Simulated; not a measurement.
**HgPd: single-point calculation**

The run: single-point calculation of HgPd (P4/mmm, 2 atoms in the cell). Method and program: DFT, PBEsol, plane waves, PAW, no spin polarisation.

The structure derives from an entry of the Crystallography Open Database. Figures and captions count atoms from 1; the log counts them from 0 in places.

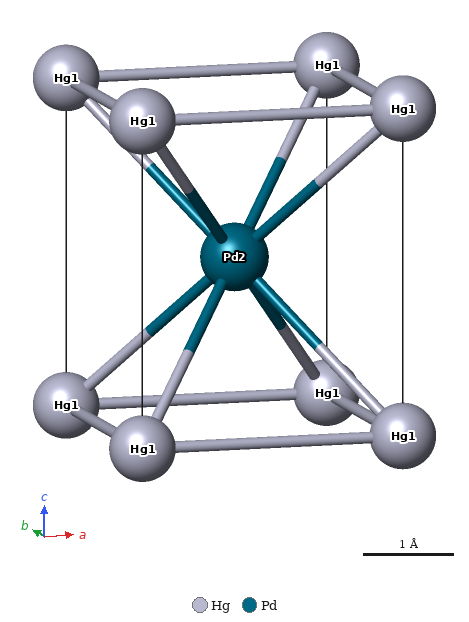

The structure as given in the input (ball-and-stick view of the cell of the calculation, seen slightly off an axis; atoms are numbered from 1 in the order of the input). Near neighbours in the crystal (not all of them lie inside the picture): Hg has 4 Hg at 3.03 Å and 8 Pd at 2.83 Å; Pd has 8 Hg at 2.83 Å and 4 Pd at 3.03 Å.

## Results in brief

- outcome: converged
- space group (tolerance 0.01 Å): P4/mmm (123)
- electrons treated: 38
- free energy: −20575.1703 eV
- Fermi energy: 19.601 eV
- pressure: −0.02 GPa
- largest force (length of the vector): under 0.001 eV/Å
- hardware: 1 thread of Arm Neoverse V1, 24 GiB of memory available, shared host
- wall time: 65 s
- peak memory: 0.73 GiB

## Remarks

Settings chosen away from the usual ones: crystal.symmetry = {"detect": false}. Spin–orbit coupling is left out, which matters for Hg.

## Input file
```yaml
crystal:
  lattice:
    - [3.026, 0.0, 0.0]
    - [0.0, 3.026, 0.0]
    - [0.0, 0.0, 3.702]
  atoms:
    - { symbol: Hg, position: [0.0, 0.0, 0.0] }
    - { symbol: Pd, position: [0.5, 0.5, 0.5] }
  symmetry: { detect: false }
kpoints:
  mp_grid: { grid: [12, 12, 10] }
  band_path:
    path:
      - [0.0, 0.0, 0.0]
      - [0.0, 0.5, 0.0]
      - [0.5, 0.5, 0.0]
      - [0.0, 0.0, 0.0]
      - [0.0, 0.0, 0.5]
      - [0.0, 0.5, 0.5]
      - [0.5, 0.5, 0.5]
      - [0.0, 0.0, 0.5]
      - [0.0, 0.5, 0.0]
    npoints: 6
scf:
  occupations: { method: fermi_dirac, width: 0.05 }
hamiltonian:
  xc: pbesol
  pseudopotentials: { kind: paw }
output:
  forces: true
  stress: true
  eigenvalues: true
  populations: true
```

Launch command:
```bash
dft run input.yaml --threads 1 --pin off --max-ram 2048MiB --backend cpu --events-out ev --progress --plain --runs-dir out
```

## Output
```
Engine: dft, aarch64-unknown-linux-gnu
Pseudopotentials: kind: paw
Pseudopotential: Hg, paw, valence charge 20, recommended cutoff 420 eV (normal), Hg.paw
Pseudopotential: Pd, paw, valence charge 18, recommended cutoff 420 eV (normal), Pd.paw
Functional definition: PBEsol
  exchange = pbesol_x
  correlation = pbesol_c
Crystal: 2 atoms, lattice volume = 33.898 Å³
Basis set: ecut = 420 eV, 629 PW (Γ), exchange–correlation on 48×48×50 points (8 copies of the dense FFT grid, shifted against one another)
Bands: 23, of which v1, the nominal top of the filled ones, is band 19 counted from 1 (18 counted from 0)
Symmetry: 1 space group operations
k-points: 724 of 1440 (time reversal used)
Non-local potential: Hg, projectors of the file, l = 0: 3, l = 1: 2, l = 2: 2, l = 3: 1
Non-local potential: Pd, projectors of the file, l = 0: 2, l = 1: 2, l = 2: 2, l = 3: 1
PAW form: soft (Blöchl's): semilocal exchange-correlation on the pseudo side does not see the compensation charge
PAW frozen core: Hg, regenerated for the run's functional, and the local potential with it (the file was generated under x = pbe(κ = 0.804, μ = 0.2195149727645171), c = pbe(β = 0.06672455060314922))
PAW frozen core: Pd, regenerated for the run's functional, and the local potential with it (the file was generated under x = pbe(κ = 0.804, μ = 0.2195149727645171), c = pbe(β = 0.06672455060314922))
PAW one-centre angular grid: Hg, 590 points (default); XC on 64 Gauss nodes
PAW one-centre angular grid: Pd, 590 points (default); XC on 64 Gauss nodes
Initial density: superposition of atomic densities (neutral atoms: chi_scale 0, normalization atom), corrected by the library's trained network
Initial wavefunctions: pseudopotential atomic-orbital guess
Functional: x = pbesol(κ = 0.804, μ = 0.12345679012345678), c = pbesol(β = 0.046)
SCF iter   1: F=—  HF=-20575.180976 eV  |F-HF|=—  |Δ(HF+E_count)|=         —  Δρ=1.20e-2  dr2=5.47e-2  ethr=1.77e-3  ⟨swp⟩=5.7  Hψ=66867  notcnv=0
preconditioner: auto → Kerker (q_TF=auto, 2.781 Å⁻¹)  [metal: Δε(μ)=0.064 eV  Ē_g=11.310 eV  σ=0.050 eV  W_gap=0.31  n_scr=14 (ndim 8)  ℏωp=29.9 eV  f_vac=0.000  D(μ)=0.34/eV (n_scr^D=0)]
SCF iter   2: F=—  HF=-20575.170789 eV  |F-HF|=—  |Δ(HF+E_count)|=   1.02e-2  Δρ=2.91e-3  dr2=1.73e-3  ethr=1.44e-4  ⟨swp⟩=2.2  Hψ=28881  notcnv=0  defer=22
SCF iter   3: F=—  HF=-20575.170458 eV  |F-HF|=—  |Δ(HF+E_count)|=   3.32e-4  Δρ=1.43e-3  dr2=4.31e-4  ethr=4.55e-6  ⟨swp⟩=2.1  Hψ=20748  notcnv=0  defer=22
SCF iter   4: F=—  HF=-20575.170344 eV  |F-HF|=—  |Δ(HF+E_count)|=   1.14e-4  Δρ=2.20e-4  dr2=1.64e-5  ethr=1.13e-6  ⟨swp⟩=2.6  Hψ=26433  notcnv=0  defer=22
SCF iter   5: F=—  HF=-20575.170343 eV  |F-HF|=—  |Δ(HF+E_count)|=   6.85e-7  Δρ=5.74e-5  dr2=1.71e-6  ethr=4.32e-8  ⟨swp⟩=2.0  Hψ=24066  notcnv=0  defer=22
SCF iter   6: F=—  HF=-20575.170343 eV  |F-HF|=—  |Δ(HF+E_count)|=   4.08e-7  Δρ=1.97e-5  dr2=1.63e-7  ethr=4.49e-9  ⟨swp⟩=2.5  Hψ=24266  notcnv=0  defer=22
SCF iter   7: F=-20575.170343 eV  HF=-20575.170343 eV  |F-HF|=4.40e-9  |Δ(HF+E_count)|=   3.95e-8  Δρ=4.61e-6  dr2=8.80e-9  ethr=2.63e-10  ⟨swp⟩=4.3  Hψ=56941  notcnv=0
SCF 1 converged in 7 iterations: F = -20575.170343 eV  dr2 = 8.80e-9
  greatest PAW one-centre occupation: 1.000 electrons in one spin orbital (limit 2), on the Hg atom at site 0 (counted from 0), in its partial waves of l = 0
NSCF: frozen V_eff on 49 k-points
SCF converged after 7 iterations
Free energy (F): -20575.170343 eV
Harris-Foulkes:  -20575.170343 eV  (|F-HF|=4.40e-9)
Internal energy: -20575.167203 eV  (E = F + TS)
E sigma→0 (E₀):  -20575.168773 eV
Entropy (-TS):   -0.003139 eV (-1.570 meV/atom)
Fermi energy:    19.600896 eV
--- Per-component energies (eV) ---
  E_band       = -446.379044
  E_kinetic    = 1118.997168
  E_local      = -3914.654986  (includes V_loc(G=0)·N_el)
  E_nonlocal   = 295.878977
  E_hartree    = 1649.989292
  E_xc         = -387.495597
  E_vxc        = -474.074026  (∫ρ·V_xc dr)
  E_paw        = -13485.391390  (= ΣΔE_a)
  E_vpaw       = -772.501841  (= ΣTr[D̂ρ^β])
  E_aug_tail   = 0.001131  (compensation charges beyond the density's cutoff)
  E_ewald      = -5853.122974
  E_core_change = 0.631175  (= ΣΔE_core)
  E_smearing   = -0.003139  (= −TS)
  E_closure    = -0.000000  (closes the sum)
  Σ components = -20575.170343   (vs F -20575.170343, Δ=0.00e0)
--- Forces (eV/Å), atoms counted from 1 ---
  atom   1  Hg     0.00000001    -0.00000000    -0.00000000
  atom   2  Pd    -0.00000000     0.00000000    -0.00000000
  max |Σ_I F_I| component: 6.34e-9 eV/Å
--- Stress (GPa, compression-positive) ---
       -0.115454      -0.000000       0.000000
       -0.000000      -0.115454       0.000000
        0.000000       0.000000       0.155990
  P = ⅓ Tr σ = -0.0250 GPa (-0.250 kbar)
--- Band table (eV; the first three rows and the last of 724) ---
  k-point 0: bands = ["-95.6556", "-64.5849", "-44.0349", "-44.0349", "-44.0272", "-30.3858", "-30.3097", "-30.3097", "9.7932", "11.0076", "11.3002", "12.6056", "12.6056", "13.1038", "16.2007", "16.8337", "18.0579", "18.0579", "18.1959", "22.1677", "27.6325", "27.6325", "28.0024"]
  k-point 1: bands = ["-95.6556", "-64.5849", "-44.0349", "-44.0349", "-44.0273", "-30.3866", "-30.3097", "-30.3097", "9.9037", "11.0281", "11.3729", "12.6162", "12.6162", "13.1124", "16.1580", "16.7840", "17.9634", "17.9634", "18.1786", "21.3664", "27.9121", "27.9121", "29.0201"]
  k-point 2: bands = ["-95.6556", "-64.5848", "-44.0349", "-44.0349", "-44.0278", "-30.3887", "-30.3097", "-30.3097", "10.2028", "11.0831", "11.6065", "12.6452", "12.6452", "13.1353", "16.0454", "16.5960", "17.7273", "17.7273", "18.1333", "19.8465", "28.7003", "28.7003", "31.2266"]
  k-point 723: bands = ["-95.6533", "-64.5749", "-44.0748", "-44.0748", "-44.0224", "-30.3810", "-30.3810", "-30.3794", "11.3303", "11.7916", "11.7916", "13.2148", "13.8629", "15.1973", "15.4758", "15.4758", "17.8817", "18.7420", "21.1618", "24.9939", "24.9939", "25.9798", "25.9798"]
--- Löwdin populations: 2 sites ---
  site symbol       q [e]
     0     Hg     19.5229
     1     Pd     17.5934
  spilling = 0.023254 (of n_electrons = 38.000000)
```

## File populations.tsv
```
# site	symbol	l	j	q
# orbitals = lowdin
# n_electrons = 38.000000
# spilling = 0.023254
0	Hg	0_5S	-	1.996938
0	Hg	0_6S	-	1.569680
0	Hg	1_5P	-	5.999139
0	Hg	2_5D	-	9.957148
1	Pd	0_4S	-	1.998970
1	Pd	1_4P	-	5.999075
1	Pd	2_4D	-	9.595396
```
